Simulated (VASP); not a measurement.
# Dynamics of Tl (Thallium) at finite temperature

Aim: follow Tl (Thallium) in time and read averages from the run. The start is a cell from a database of measured crystal structures.

Calculated with VASP 6.6.1; PBEsol; plane waves and PAW (Tl).

## (1) The structure

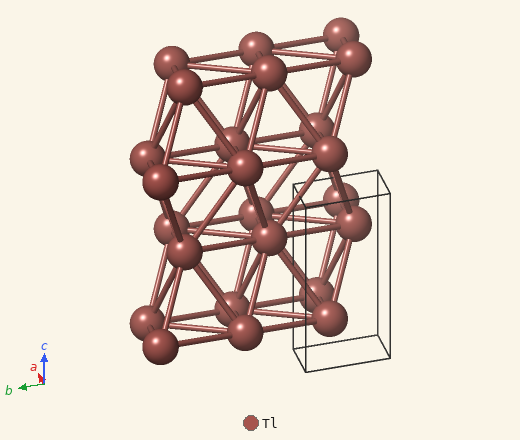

Start, viewed from a free direction; thallium brown. 2×3×2 cells are drawn.

## (2) Relax the host

The later steps need the crystal at this functional's own lattice; a raised cutoff keeps the stress reliable while the cell changes.

Input file INCAR:

```
SYSTEM = Tl
PREC = Accurate
ENCUT = 350
EDIFF = 1E-06
NELM = 120
ISMEAR = 1
SIGMA = 0.15
LREAL = .FALSE.
ALGO = Normal
GGA = PS
NBANDS = 9
LORBIT = 11
LWAVE = .FALSE.
LCHARG = .FALSE.
KPAR = 4
LASPH = .TRUE.
IBRION = 2
NSW = 40
ISIF = 3
EDIFFG = -0.02
POTIM = 0.4
```

Input file POSCAR:

```
Tl
1.0
    3.4560000000      0.0000000000      0.0000000000
   -1.7280000000      2.9929837955      0.0000000000
    0.0000000000      0.0000000000      5.5250000000
Tl
2
Direct
    0.6666666667      0.3333333333      0.7500000000
    0.3333333333      0.6666666667      0.2500000000
```

Input file KPOINTS:

```
Automatic mesh
0
Gamma
11 11 6
0 0 0
```

Potentials, in the order of the species: Tl (PBE family, release 64).

Run with:

```console
> mpirun -np 4 vasp_std
```

The program printed:

```text
[banner, memory and clock lines left out]
running    4 mpi-ranks, on    1 nodes
 distrk:  each k-point on    1 cores,    4 groups
 distr:  one band on    1 cores,    1 groups

 POSCAR found type information on POSCAR Tl
 POSCAR found :  1 types and       2 ions
|                                                                             |
|               ----> ADVICE to this user running VASP <----                  |
|                                                                             |
|     You enforced a specific xc type in the INCAR file but a different       |
|     [... a line on the potential file left out ...]
|     I HOPE YOU KNOW WHAT YOU ARE DOING!                                     |
|                                                                             |

 LDA part: xc-table for (Slater+PW92), standard interpolation
 POSCAR, INCAR and KPOINTS ok, starting setup
 FFT: planning ... GRIDC
 FFT: planning ... GRID_SOFT
 FFT: planning ... GRID
 WAVECAR not read
 entering main loop
       N       E                     dE             d eps       ncg     rms          rms(c)
DAV:   1     0.168252249123E+02    0.16825E+02   -0.14558E+03  1152   0.350E+02
DAV:   2    -0.438961009805E+01   -0.21215E+02   -0.20769E+02  1592   0.606E+01
DAV:   3    -0.532478816754E+01   -0.93518E+00   -0.93077E+00  1516   0.154E+01
DAV:   4    -0.533372303951E+01   -0.89349E-02   -0.89317E-02  1432   0.170E+00
DAV:   5    -0.533387083879E+01   -0.14780E-03   -0.14780E-03  1469   0.197E-01    0.598E-01
DAV:   6    -0.531274333171E+01    0.21128E-01   -0.47409E-03  1271   0.280E-01    0.362E-01
DAV:   7    -0.530007017765E+01    0.12673E-01   -0.12518E-02  1203   0.449E-01    0.328E-02
DAV:   8    -0.530022423972E+01   -0.15406E-03   -0.29541E-04  1469   0.972E-02    0.659E-03
DAV:   9    -0.530022002242E+01    0.42173E-05   -0.62244E-06  1374   0.133E-02    0.160E-03
DAV:  10    -0.530022452730E+01   -0.45049E-05   -0.17866E-06  1104   0.588E-03    0.799E-04
DAV:  11    -0.530022463007E+01   -0.10277E-06   -0.51682E-08   622   0.151E-03
   1 F= -.53002246E+01 E0= -.52992483E+01  d E =-.530022E+01
 curvature:   0.00 expect dE= 0.000E+00 dE for cont linesearch  0.000E+00
 trial: gam= 0.00000 g(F)=  0.250E-49 g(S)=  0.312E-03 ort = 0.000E+00 (trialstep = 0.100E+01)
 search vector abs. value=  0.312E-03
 bond charge predicted
       N       E                     dE             d eps       ncg     rms          rms(c)
DAV:   1    -0.530050506558E+01   -0.28054E-03   -0.32929E-03  1423   0.255E-01    0.265E-02
DAV:   2    -0.530047625002E+01    0.28816E-04   -0.60609E-05  1196   0.463E-02    0.161E-02
DAV:   3    -0.530045661725E+01    0.19633E-04   -0.36628E-05  1232   0.239E-02    0.146E-03
DAV:   4    -0.530045665416E+01   -0.36909E-07   -0.60697E-07   828   0.509E-03
   2 F= -.53004567E+01 E0= -.52995581E+01  d E =-.232024E-03
[...]
3 F= -.53005229E+01 E0= -.52996982E+01  d E =-.298242E-03
[...]
4 F= -.53006168E+01 E0= -.52999068E+01  d E =-.938901E-04
 trial-energy change:   -0.000094  1 .order   -0.000094   -0.000112   -0.000076
 step:   3.6110(harm=  3.6110)  dis= 0.00000  next Energy=    -5.300695 (dE=-0.172E-03)
 bond charge predicted
       N       E                     dE             d eps       ncg     rms          rms(c)
DAV:   1    -0.530072543464E+01   -0.10869E-03   -0.10680E-02  1322   0.542E-01    0.320E-02
DAV:   2    -0.530070553141E+01    0.19903E-04   -0.12065E-04  1214   0.654E-02    0.200E-02
DAV:   3    -0.530068499901E+01    0.20532E-04   -0.26208E-05  1267   0.202E-02    0.110E-03
DAV:   4    -0.530068506754E+01   -0.68532E-07   -0.10441E-06  1009   0.536E-03
   5 F= -.53006851E+01 E0= -.53002161E+01  d E =-.162195E-03
 curvature:  -2.38 expect dE=-0.632E-05 dE for cont linesearch -0.197E-05
 trial: gam= 0.03972 g(F)=  0.725E-49 g(S)=  0.265E-05 ort =-0.102E-04 (trialstep = 0.166E+01)
 search vector abs. value=  0.204E-05
 reached required accuracy - stopping structural energy minimisation
```

The job ended after 9.4 s (4 MPI ranks of Intel Xeon Platinum 8559C (Emerald Rapids), shared host; peak memory 0.63 GiB; 34 s of CPU time).

Lines that name or quote the potential files are left out of all logs, and their timing lines are given in words.

Parts of OUTCAR (step 2):

```text
ion  position               nearest neighbor table
   1  0.667  0.333  0.750-   2 3.41   2 3.41   2 3.41   2 3.41   2 3.41   2 3.41
   2  0.333  0.667  0.250-   1 3.41   1 3.41   1 3.41   1 3.41   1 3.41   1 3.41

  LATTYP: Found a hexagonal cell.
 ALAT       =     3.4560000000
 C/A-ratio  =     1.5986689815

 Subroutine GETGRP returns: Found 24 space group operations
 (whereof 12 operations were pure point group operations)

The static configuration has the point symmetry D_3d.
 The point group associated with its full space group is D_6h.

 Found     64 irreducible k-points:

   k-points           NKPTS =     64   k-points in BZ     NKDIM =     64   number of bands    NBANDS=      9

   dimension x,y,z NGX =    24 NGY =   24 NGZ =   36
   dimension x,y,z NGXF=    48 NGYF=   48 NGZF=   72

   ENCUT  =  350.0 eV  25.72 Ry    5.07 a.u.   5.27  5.27  8.43*2*pi/ulx,y,z

   NELECT =       6.0000    total number of electrons

 k-points in reciprocal lattice and weights: Automatic mesh
   0.00000000  0.00000000  0.00000000       0.001
   0.09090909  0.00000000  0.00000000       0.008
   0.18181818  0.00000000  0.00000000       0.008
   0.27272727  0.00000000  0.00000000       0.008
   0.36363636  0.00000000  0.00000000       0.008
   0.45454545  0.00000000  0.00000000       0.008
   0.09090909  0.09090909  0.00000000       0.008
   0.18181818  0.09090909  0.00000000       0.017
   0.27272727  0.09090909  0.00000000       0.017
[...]
0.27272727  0.27272727  0.50000000       0.008
   0.36363636  0.27272727  0.50000000       0.008

 average (electrostatic) potential at core
       1 -40.5394       2 -40.5394

 E-fermi :   4.4212

 k-point     1 :       0.0000    0.0000    0.0000
  band No.  band energies     occupation
      1      -5.6443      2.00000
      2      -0.8832      2.00000
      3       1.4950      2.00000
      4      12.4491      0.00000
      5      12.4491      0.00000
      6      13.7580      0.00000
      7      13.7580      0.00000
      8      13.9692      0.00000
    ...

 k-point     2 :       0.0909    0.0000    0.0000
  band No.  band energies     occupation
      1      -5.4882      2.00000
      2      -0.7635      2.00000
      3       1.6965      2.00000
      4      10.7372      0.00000
      5      11.7219      0.00000
      6      12.8923      0.00000
      7      14.4320      0.00000
      8      14.5903      0.00000
    ...

 k-point     3 :       0.1818    0.0000    0.0000
  band No.  band energies     occupation
      1      -5.0169      2.00000
      2      -0.4061      2.00000
      3       2.2858      2.00000
      4       8.2205      0.00000
      5      10.6293      0.00000
      6      11.5663      0.00000
      7      12.9969      0.00000
      8      13.2237      0.00000
    ...

  Total        0.0082938      0.0082938     -0.0000496      0.0000000     -0.0000000      0.0000000
  in kB        0.2340696      0.2340696     -0.0014007      0.0000000     -0.0000000      0.0000000
  external PRESSURE =       0.1555795 kB  Pullay stress =       0.0000000 kB

  energy-cutoff  :      350.00
  volume of cell :       56.77
      direct lattice vectors                 reciprocal lattice vectors
     3.437151290  0.000000000 -0.000000000     0.290938605  0.167973482  0.000000000
    -1.718575645  2.976660334  0.000000000     0.000000000  0.335946963  0.000000000
     0.000000000 -0.000000000  5.548710906     0.000000000 -0.000000000  0.180222040

 POSITION                                       TOTAL-FORCE (eV/Angst)
 -----------------------------------------------------------------------------------
      1.71858      0.99222      4.16153        -0.000000     -0.000000      0.000000
     -0.00000      1.98444      1.38718         0.000000      0.000000      0.000000
 -----------------------------------------------------------------------------------
    total drift:                               -0.000000      0.000000     -0.000000

  FREE ENERGIE OF THE ION-ELECTRON SYSTEM (eV)
  ---------------------------------------------------
  free  energy   TOTEN  =        -5.3006850675 eV

  energy  without entropy=       -5.2992782116  energy(sigma->0) =       -5.30021612

 reached required accuracy - stopping structural energy minimisation

 total charge
# of ion       s       p       d       tot
------------------------------------------
    1        1.630   0.704   0.074   2.409
    2        1.630   0.704   0.074   2.409
--------------------------------------------------
tot          3.261   1.409   0.148   4.817

[... 3 further parts left out ...]
```

CONTCAR:

```
Tl
   1.00000000000000
     3.4371512900835492    0.0000000000000000   -0.0000000000000000
    -1.7185756450417746    2.9766603338834470    0.0000000000000000
     0.0000000000000000   -0.0000000000000000    5.5487109063688891
  Tl
     2
Direct
     0.6666666667000030    0.3333333332999970    0.7500000000000000
     0.3333333332999970    0.6666666667000030    0.2500000000000000
```

The k-mesh is coarse for a metal. The PAW data sets were made with PBE, which is usual practice but a small mismatch for other functionals. The data set Tl keeps the semicore shell frozen, which is cheaper and a little less accurate. The run keeps the 24 symmetry operations of its start, so it cannot find a distortion of lower symmetry.

Relaxation path:

```csv
step,energy less that of the first step (eV),largest force (eV/Å),pressure (GPa),volume (Å³)
1,0.0000,0.0000,-0.18,57.15
2,-0.0002,0.0000,-0.05,56.94
3,-0.0003,0.0000,0.06,56.76
4,-0.0004,0.0000,0.04,56.76
5,-0.0005,0.0000,0.02,56.77
```

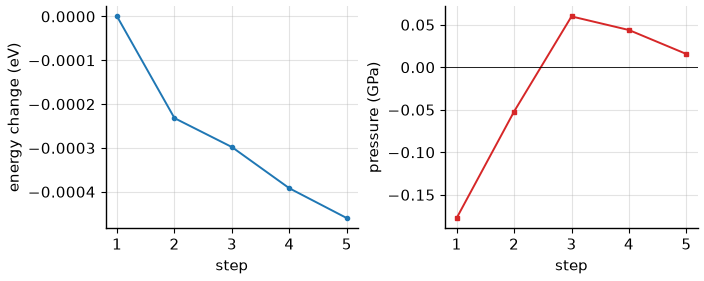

Energy and pressure along the relaxation.

```csv
"conventional cell, symmetrised",before,after,change
a (Å),3.456,3.437,-0.5 %
b (Å),3.456,3.437,-0.5 %
c (Å),5.525,5.549,+0.4 %
volume (Å³/atom),28.57,28.39,-0.7 %
```

Final coordinates:

```xyz
2
Lattice="3.4372 0.0000 0.0000 -1.7186 2.9767 0.0000 0.0000 0.0000 5.5487" Properties=species:S:1:pos:R:3 pbc="T T T"
Tl    1.7186    0.9922    4.1615
Tl    0.0000    1.9844    1.3872
```

This step gave:

- electronic cycles: 27
- electrons: 6
- free energy (TOTEN): -5.301 eV
- energy at zero smearing: -5.300 eV
- Fermi energy: 4.421 eV
- metallic: yes

The run ended after 5 ionic steps, 0.000 eV below its first step, once forces and stress met EDIFFG = -0.02.

[end of part 1 of 3]

[Lines on the potential files, build, host, timing and source positions are cut from VASP's logs without a mark.]

[Logs are printed without paths, hosts, clocks, repeated set-up lines and the standing remarks that a program may print on its own settings, such as how far it seeks lower states.]

[Hosts, paths, dates, database ids (printed as entryN), source tags and the programs' standing remarks are cut or masked in the printed files.]

[Runs that stopped without an error message from VASP are left out.]
